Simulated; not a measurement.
## Al2O3 (R-3c):V_Al-V_O, thermodynamic levels from a 80-atom cell

Charge states of V_Al-V_O in Al2O3 (R-3c), set against the band edges. Model: a cell of 80 host atoms with 1 Al and 1 O taken out.

Method: place-levels on PBEsol runs: charge-transition levels and formation energies with image-charge correction and potential alignment at the atomic sites; PAW set soft_1.

Experimental background.

For Al2O3, alpha (corundum) (high-purity reference sample), “Multi-petahertz electron interference in Cr:Al2O3 solid-state material” (2018, pmc:5906618) quotes earlier work: band gap (optical band gap of host from absorption) 8.7 eV [literature value quoted for a high-purity sample; optical absorption edge, temperature …].

Most raw output is cut from this account.

## Step 1: The starting structure

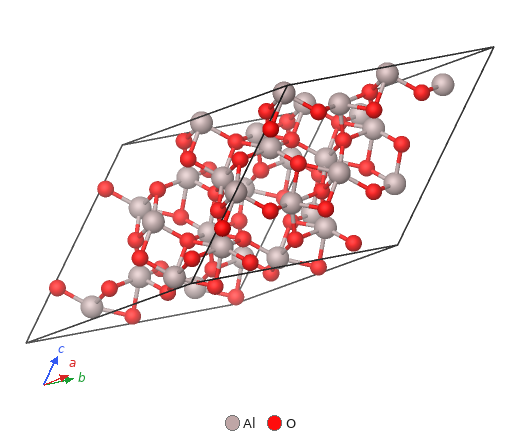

The starting structure, seen from a free direction (aluminium light grey, oxygen red). Some periodic images of atoms are drawn too.

The cell holds 78 atoms: 31 Al and 47 O. Cell: a = 10.278 Å, b = 10.278 Å, c = 10.278 Å, α = 55.3°, β = 55.3°, γ = 55.3°. It derives from Al2O3 (space group R-3c). Nearest the centre at fractional (0.526, 0.352, 0.449): O17 at 2.13 Å, O46 at 2.19 Å, Al51 at 2.24 Å, O19 at 2.24 Å, O25 at 2.24 Å, Al40 at 2.47 Å, Al52 at 2.69 Å, O15 at 2.75 Å.

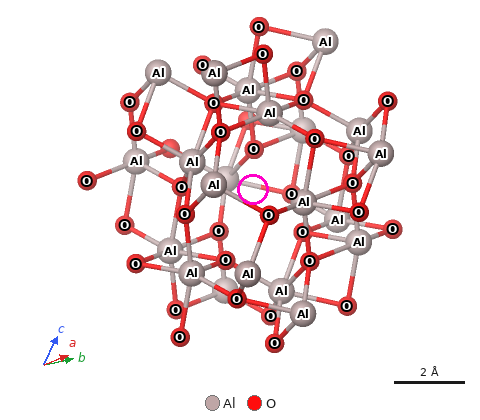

The atoms within 5 Å of the centre. A ring marks the centre wherever it is empty.

Screening for the image-charge correction: ε∞ = (3.29, 3.29, 3.26), ε0 = (9.66, 9.66, 11.75), from a response run on this crystal (DFPT, PBEsol) at that run's own cell.

The cell's shortest repeat is 9.5 Å.

## Step 2: Charge states

A transition level is the Fermi level at which two charge states cost the same, so each charge needs its own total energy, at its own relaxed structure.

Each atom starts 0.05 Å or so off its site in a random direction. Forces are taken at one point at (¼, ¼, ¼). The cell holds 2 electrons more than the neutral one, with a uniform background that keeps it neutral on the whole. The electron count is odd, so at least one spin is unpaired; this run locks the moment at 1 μB.

The sampling was tested on the host first: at the k-points planned (1x1x1 shifted 0.25 0.25 0.25) its energy lies 0.004 eV an atom from the dense-mesh value, under the bound of 0.02 eV set for this test; that bounds the host's error, not the defect's.

One of the inputs; charge, spin and start change from state to state.

File qm2_M1.relax/input.yaml:

```yaml
crystal:
  lattice:
    - [4.77330533, 2.75586912, 8.67524507]
    - [-4.77330533, 2.75586912, 8.67524507]
    - [0.0, -5.51173823, 8.67524507]
  atoms:
    - { symbol: Al, position: [0.3239766, 0.3239766, 0.3239766] }
    - { symbol: Al, position: [0.0739766, 0.0739766, 0.0739766] }
[... 7 atom lines left out ...]
    - { symbol: Al, position: [0.3239766, 0.3239766, 0.8239766] }
[... 4 atom lines left out ...]
    - { symbol: O, position: [0.47208415, 0.125, 0.77791585] }
[... 1 atom line left out ...]
    - { symbol: O, position: [0.375, 0.22208415, 0.52791585] }
[... 1 atom line left out ...]
    - { symbol: O, position: [0.27791585, 0.47208415, 0.625] }
[... 4 atom lines left out ...]
    - { symbol: O, position: [0.22208415, 0.52791585, 0.375] }
    - { symbol: O, position: [0.47208415, 0.625, 0.27791585] }
[... 14 atom lines left out ...]
    - { symbol: Al, position: [0.8239766, 0.3239766, 0.3239766] }
[... 2 atom lines left out ...]
    - { symbol: Al, position: [0.6760234, 0.1760234, 0.1760234] }
    - { symbol: O, position: [0.72208415, 0.02791585, 0.375] }
[... 1 atom line left out ...]
    - { symbol: O, position: [0.52791585, 0.375, 0.22208415] }
[... 1 atom line left out ...]
    - { symbol: O, position: [0.77791585, 0.47208415, 0.125] }
[... 2 atom lines left out ...]
    - { symbol: Al, position: [0.5739766, 0.0739766, 0.5739766] }
    - { symbol: Al, position: [0.6760234, 0.1760234, 0.6760234] }
[... 2 atom lines left out ...]
    - { symbol: O, position: [0.52791585, 0.375, 0.72208415] }
    - { symbol: O, position: [0.875, 0.22208415, 0.52791585] }
[... 4 atom lines left out ...]
    - { symbol: Al, position: [0.5739766, 0.5739766, 0.0739766] }
    - { symbol: Al, position: [0.6760234, 0.6760234, 0.1760234] }
    - { symbol: O, position: [0.72208415, 0.52791585, 0.375] }
[... 14 atom lines left out ...]
    - { symbol: O, position: [0.77791585, 0.97208415, 0.625] }
  host:
    repeats: [2, 2, 2]
    atoms:
      - { symbol: Al, position: [0.6479532, 0.6479532, 0.6479532] }
      - { symbol: Al, position: [0.8520468, 0.8520468, 0.8520468] }
      # ... 8 more atoms of the perfect host
total_charge: -2
basis:
  ecutwfc: 420
  xc_grid: 2
hamiltonian:
  xc: pbesol
  pseudopotentials: { kind: paw, paw: { folder: soft_1 }, xc_functional: pbe }
kpoints:
  mp_grid: { grid: [1, 1, 1], shift: [0.25, 0.25, 0.25] }
magnetization:
  spin_polarized: true
  initial_magnetization: 1
  spin_locking: { lock_magnetization: hard }
scf:
  occupations: { method: fixed }
  max_iter: 80
output:
  forces: true
  charged_corrections:
    epsilon: [3.29, 3.29, 3.26]
    static_epsilon: [9.66, 9.66, 11.75]
    defect_position: [0.525512, 0.35197, 0.449054]
relax:
  f_tol: 0.02
  max_steps: 80
  random_displacement: { amplitude: 0.05, seed: 6136 }
checkpoint:
  write: "../qm2_M1.relax.run"
  compress: false
  write_wavefunctions: true
  write_every: 100000
```

Started as:

```bash
$ dft run input.yaml --threads 4 --pin off --max-ram 7536MiB --backend cpu --events-out ev --progress --plain --runs-dir out
```

Defect states can disperse in a cell of this size, so the energy is taken again at a 2×2×2 shifted mesh, on the relaxed structure.

The run of this state that the levels use, under PBEsol:

File qm2_M1.point/input.yaml:

```yaml
crystal:
  checkpoint: "../qm2_M1.relax.run"
  host: checkpoint
total_charge: -2
basis:
  ecutwfc: 420
  xc_grid: 2
hamiltonian:
  xc: pbesol
  pseudopotentials: { kind: paw, paw: { folder: soft_1 }, xc_functional: pbe }
kpoints:
  mp_grid: { grid: [2, 2, 2], shift: [0.5, 0.5, 0.5] }
magnetization:
  spin_polarized: true
  initial_magnetization: 1
  spin_locking: { lock_magnetization: hard }
scf:
  occupations: { method: fermi_dirac, width: 0.01 }
  max_iter: 80
output:
  forces: true
  eigenvalues: true
  charged_corrections:
    epsilon: [3.29, 3.29, 3.26]
    static_epsilon: [9.66, 9.66, 11.75]
    defect_position: [0.525512, 0.35197, 0.449054]
  eigenstates: { localisation: true }
  populations: true
  efg: {}
checkpoint:
  read: "../qm2_M1.relax.run"
  write: "../qm2_M1.point.run"
  compress: false
  write_wavefunctions: false
  write_every: 100000
```

Relaxations under PBEsol at one point at (¼, ¼, ¼); times on 4 threads of Arm Neoverse V2, shared host:

```csv
charge,moment (μB),occupations,outcome,steps,largest displacement against the far atoms (Å),time
−2,1,fixed,converged,6,0.22,78 s
−1,0,fixed,converged,7,0.27,51 s
−1,2,fixed,converged,7,0.20,2.3 min
0,1,fixed,converged,7,0.26,2.5 min
+1,0,fixed,converged,6,0.26,59 s
+1,2,fixed,converged,7,0.26,2.7 min
```

Single points under PBEsol at a 2×2×2 shifted mesh; times on 4 threads of Arm Neoverse V2, shared host:

```csv
charge,moment (μB),occupations,outcome,time
−2,1,fermi-dirac,converged,1.9 min
−1,0,fermi-dirac,converged,52 s
−1,2,fermi-dirac,converged,2.5 min
0,1,fermi-dirac,converged,2.4 min
+1,0,fermi-dirac,converged,75 s
+1,2,fermi-dirac,converged,2.7 min
```

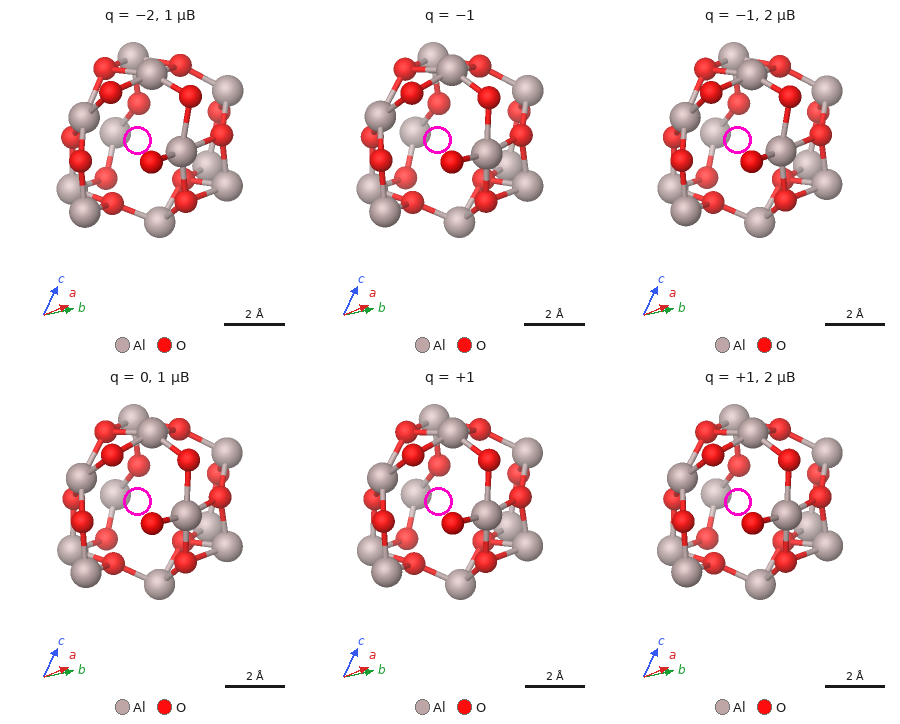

The structures near the centre after relaxation with PBEsol, by charge. A ring marks the centre wherever it is empty.

Distances (Å) from the ideal centre to the nearest atoms after relaxation with PBEsol:

```csv
charge,moment (μB),1.,2.,3.,4.,5.,6.
−2,1,Al 2.24,O 2.25,O 2.30,O 2.36,O 2.37,Al 2.49
−1,0,O 2.26,O 2.27,Al 2.35,O 2.36,O 2.37,O 2.66
−1,2,O 2.24,Al 2.24,O 2.30,O 2.38,O 2.39,Al 2.49
0,1,O 2.24,O 2.27,Al 2.35,O 2.38,O 2.38,O 2.66
+1,0,O 2.25,O 2.29,Al 2.36,O 2.39,O 2.40,O 2.65
+1,2,O 2.24,O 2.27,Al 2.36,O 2.40,O 2.40,O 2.66
```

## Step 3: place-levels, PBEsol

A charged cell interacts with its images and the background, and its potential has another zero than the host's. place-levels removes the first by a point-charge model, screened by the static dielectric constant since the ions have relaxed around the charge, and the second by comparing potentials at atoms far from the defect.

The host is a run of the defect-free crystal in the same cutoffs, grids and k-points, so that basis and sampling errors cancel in part in the differences. The host is run in a cell of 10 atoms on a matching mesh. Its band edges are searched through the zone by a band path, so the gap is smaller than, or equal to, that on the mesh. Chemical potentials are energies per atom of Al (fcc) and O (O2 molecule), run with the same functional and cutoff.

File levels.point.yaml:

```yaml
host:
  run: host.point.run
states: [qm2_M1.point.run, qm1.point.run, qm1_M2.point.run, q0_M1.point.run, qp1.point.run, qp1_M2.point.run]
geometry_from:
  qm2_M1.point.run: qm2_M1.relax.run
  qm1.point.run: qm1.relax.run
  qm1_M2.point.run: qm1_M2.relax.run
  q0_M1.point.run: q0_M1.relax.run
  qp1.point.run: qp1.relax.run
  qp1_M2.point.run: qp1_M2.relax.run
  host.point.run: host.relax.run
chemical_potentials:
  Al:
    energy: -524.554572
    dataset: <sha256 of the dataset>
  O:
    energy: -558.291301
    dataset: <sha256 of the dataset>
epsilon: [3.29, 3.29, 3.26]
static_epsilon: [9.66, 9.66, 11.75]
vertical:
  - { from: qm2_M1.point.run, to: qm2_M1.point_neutral.run }
  - { from: qm1.point.run, to: qm1.point_neutral.run }
  - { from: qm1_M2.point.run, to: qm1_M2.point_neutral.run }
  - { from: qp1.point.run, to: qp1.point_neutral.run }
  - { from: qp1_M2.point.run, to: qp1_M2.point_neutral.run }
```

Started as:

```bash
$ dft place-levels levels.point.yaml -- --threads 4 --pin off --max-ram 7536MiB
```

It took 0.7 s on 4 threads of Arm Neoverse V2, shared host.

Levels between the charges placed, in eV above the valence top:

```csv
,gap (eV),(+1/0),(0/−1),(−1/−2)
PBEsol,6.04,0.28,0.92,4.27
```

Corrections by state:

```csv
charge,moment (μB),image terms and alignment (eV),band filling (eV),ε used,"over the lowest of its charge, as the program ranks them, band filling apart (eV)"
+1,2.0,-0.262,-,"principal values (9.66, 9.66, 11.75)",0.000
0,1.0,0.000,-,-,0.000
−1,0.0,0.640,-,"principal values (9.66, 9.66, 11.75)",0.000
−2,1.0,1.688,-,"principal values (9.66, 9.66, 11.75)",0.000
+1,0.0,-0.278,-,"principal values (9.66, 9.66, 11.75)",0.184
−1,2.0,0.650,-,"principal values (9.66, 9.66, 11.75)",2.975
```

The charged structures listed were also run neutral, and place-levels reads from each pair, by the potential or the spins, how wide the charge is by which they differ; that can be the carrier of either run.

```csv
charge,rms radius (Å),spread where it is widest against the cell (Å),wide from (Å),reading
+1,3.0,1.98,1.36,wide
−1,3.0,2.13,1.36,wide
−2,2.9,1.82,1.36,wide
```

The neutral runs of these pairs need not share the spin of the lowest neutral state, and very wide values only mean spread over the cell.

From the program's caveats on the states, each cut to its opening words:

- charge +1 (2 μB): it parts from the run at its places by a charge that spreads by about 2 Å along one vector (1.4 Å or more is wide), by its potential at epsilon [3.29, 3.29, [...]
- charge +1 (2 μB): its displacements don't fall off away from the defect: farther atoms stand 0.028 Å off the host's places
- charge 0 (1 μB): its displacements don't fall off away from the defect: farther atoms stand 0.03 Å off the host's places
- charge −1: it parts from the run at its places by a charge that spreads by about 2.1 Å along one vector (1.4 Å or more is wide), by its potential at epsilon [3.29, 3.29, [...]
- charge −1: its displacements don't fall off away from the defect: farther atoms stand 0.032 Å off the host's places
- charge −2 (1 μB): it parts from the run at its places by a charge that spreads by about 1.8 Å along one vector (1.4 Å or more is wide), by its potential at epsilon [3.29, 3.29, [...]
- charge −2 (1 μB): its displacements don't fall off away from the defect: farther atoms stand 0.02 Å off the host's places
- charge +1: it parts from the run at its places by a charge that spreads by about 2.3 Å along one vector (1.4 Å or more is wide), by its potential at epsilon [3.29, 3.29, [...]
- charge +1: its displacements don't fall off away from the defect: farther atoms stand 0.029 Å off the host's places
- charge −1 (2 μB): its displacements don't fall off away from the defect: farther atoms stand 0.018 Å off the host's places
- charge −1 (2 μB): its moments are held at its close (magnetization.spin_locking), by a field of 1.315 eV a Bohr magneton, and its energy and levels are of the state that this [...]

The host's formation energy from the elements is -3.093 eV per atom; it sets how far the chemical potentials can move.

Limit set by the element alone; other compounds of these elements are not counted. Chemical potentials from the elements' reference states: Al 0.00 eV, O -5.15 eV. Formation energy by charge state (Al-rich; gap 6.04 eV):

```csv
charge,at valence top (eV),at conduction bottom (eV),correction included (eV)
+1,6.99,13.03,-0.26
0,7.28,7.28,0.00
−1,8.20,2.16,0.64
−2,12.47,0.39,1.69
```

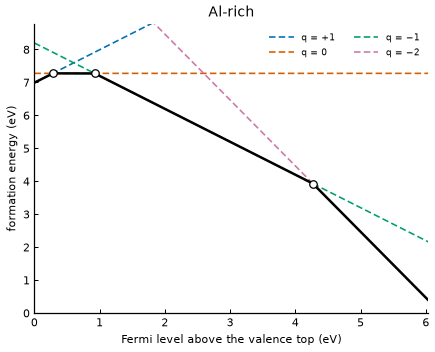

Formation energy against Fermi level; the thick line follows the lowest charge state and circles mark the transition levels.

Limit set by the element alone; other compounds of these elements are not counted. Chemical potentials from the elements' reference states: O 0.00 eV, Al -7.73 eV. Formation energies (O-rich), with the Fermi level at the valence top and at the conduction bottom (gap 6.04 eV):

```csv
charge,at valence top (eV),at conduction bottom (eV),correction included (eV)
+1,4.41,10.45,-0.26
0,4.70,4.70,0.00
−1,5.62,-0.42,0.64
−2,9.89,-2.19,1.69
```

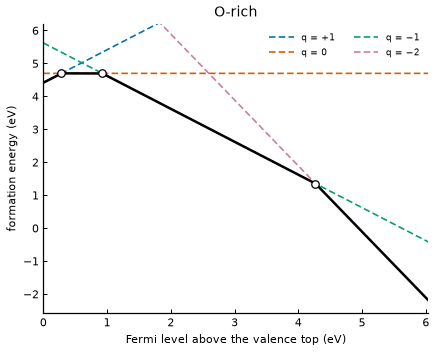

Formation energy against Fermi level; the thick line follows the lowest charge state and circles mark the transition levels.

The charge transition levels (eV, zero at the valence-band top of the host):

```csv
,conduction bottom,valence top
V_Al-V_O,6.04,0.00
```

```csv
,level,energy (eV)
V_Al-V_O,(+1/0),0.28
V_Al-V_O,(0/−1),0.92
V_Al-V_O,(−1/−2),4.27
```

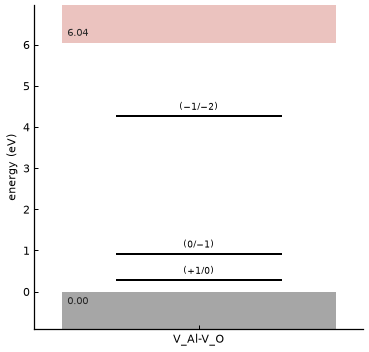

Charge transition levels. Shaded: valence and conduction bands.

## Step 4: Effect of the sampling

The relaxations' own energies give the levels at their sampling, for comparison.

File levels.relax_mesh.yaml:

```yaml
host:
  run: host.relax.run
states: [qm2_M1.relax.run, qm1.relax.run, qm1_M2.relax.run, q0_M1.relax.run, qp1.relax.run, qp1_M2.relax.run]
chemical_potentials:
  Al:
    energy: -524.554572
    dataset: <sha256 of the dataset>
  O:
    energy: -558.291301
    dataset: <sha256 of the dataset>
```

Started as:

```bash
$ dft place-levels levels.relax_mesh.yaml -- --threads 4 --pin off --max-ram 7536MiB
```

Elapsed: 0.19 s, on 4 threads.

Levels between neighbouring charges, in eV above the valence top:

```csv
,gap (eV),(+1/0),(0/−1),(−1/−2)
"one point at (¼, ¼, ¼)",6.04,0.26,0.97,4.20
a 2×2×2 shifted mesh,6.04,0.28,0.92,4.27
```

Going from one point at (¼, ¼, ¼) to a 2×2×2 shifted mesh moves the levels that carry no band-filling term by up to 0.06 eV and formation energies against the elements by up to 0.07 eV.

## Step 5: Summary of results

```yaml
gap_of_the_host: 6.04 eV (PBEsol)
level_plus_1_over_0: 0.28 eV above the valence top
level_0_minus_1: 0.92 eV above the valence top
level_minus_1_minus_2: 4.27 eV above the valence top
lowest_of_the_charges_placed_just_above_the_valence_top_0p02_ev: +1
lowest_of_the_charges_placed_just_below_the_conduction_bottom_0p02_ev: −2
lowest_formation_energy_at_mid_gap_of_the_charges_run_al_rich: 5.18 eV
lowest_formation_energy_at_mid_gap_of_the_charges_run_o_rich: 2.60 eV
```

Of the charges placed (−2, −1, 0 and +1), the lowest changes at 0.28 eV (+1/0), 0.92 eV (0/−1) and 4.27 eV (−1/−2) above the valence top, in a gap of 6.04 eV. Charges above +1 and below −2 were not placed, so these runs say nothing of levels that involve them. States placed: +1 at 2 μB and 0 μB; 0 at 1 μB; −1 at 0 μB and 2 μB; −2 at 1 μB. Other spin states or structures, where not listed, weren't placed. Corrections reach 1.7 eV, so the cell is small for these charges and their levels are rough. Going from one point at (¼, ¼, ¼) to a 2×2×2 shifted mesh moves the levels that carry no band-filling term by up to 0.06 eV and formation energies against the elements by up to 0.07 eV. Keep in mind: PBEsol makes the gap too small and tends to spread out bound carriers; where a gas molecule sets a chemical potential or the host's formation energy, its binding is uncorrected.

Comparison with the measured values:

| quantity | measured | PBEsol |
| --- | --- | --- |
| band gap (least gap of the host; the measured gap is an optical one, which needn't be the least gap) (eV) | 8.7 | 6.04 (-2.66 eV) |

Measured values from pmc:5906618 (2018).

Verdict: The band gap is off by -2.66 eV: a clear miss. Local and semilocal functionals usually give gaps below the measured ones. An optical gap can lie under the band gap by the exciton's binding. Zero-point and thermal motion shift the measured gap.

[Logs are printed without paths, hosts, clocks, repeated set-up lines and the standing remarks that a program may print on its own settings, such as how far it seeks lower states.]

[Hosts, paths, dates, database ids (printed as entryN), source tags and the programs' standing remarks are cut or masked in the printed files.]

[Where a table of states has a column of steps, it counts the stored structures, which are thinned; the runs took as many ionic steps or more.]

[A defect's name tells the site on which it was built; relaxed atoms can leave that site.]

[For some hosts the program warned that the k-mesh of the response run may be too coarse for force constants and the static dielectric constant; such warnings are not shown here.]
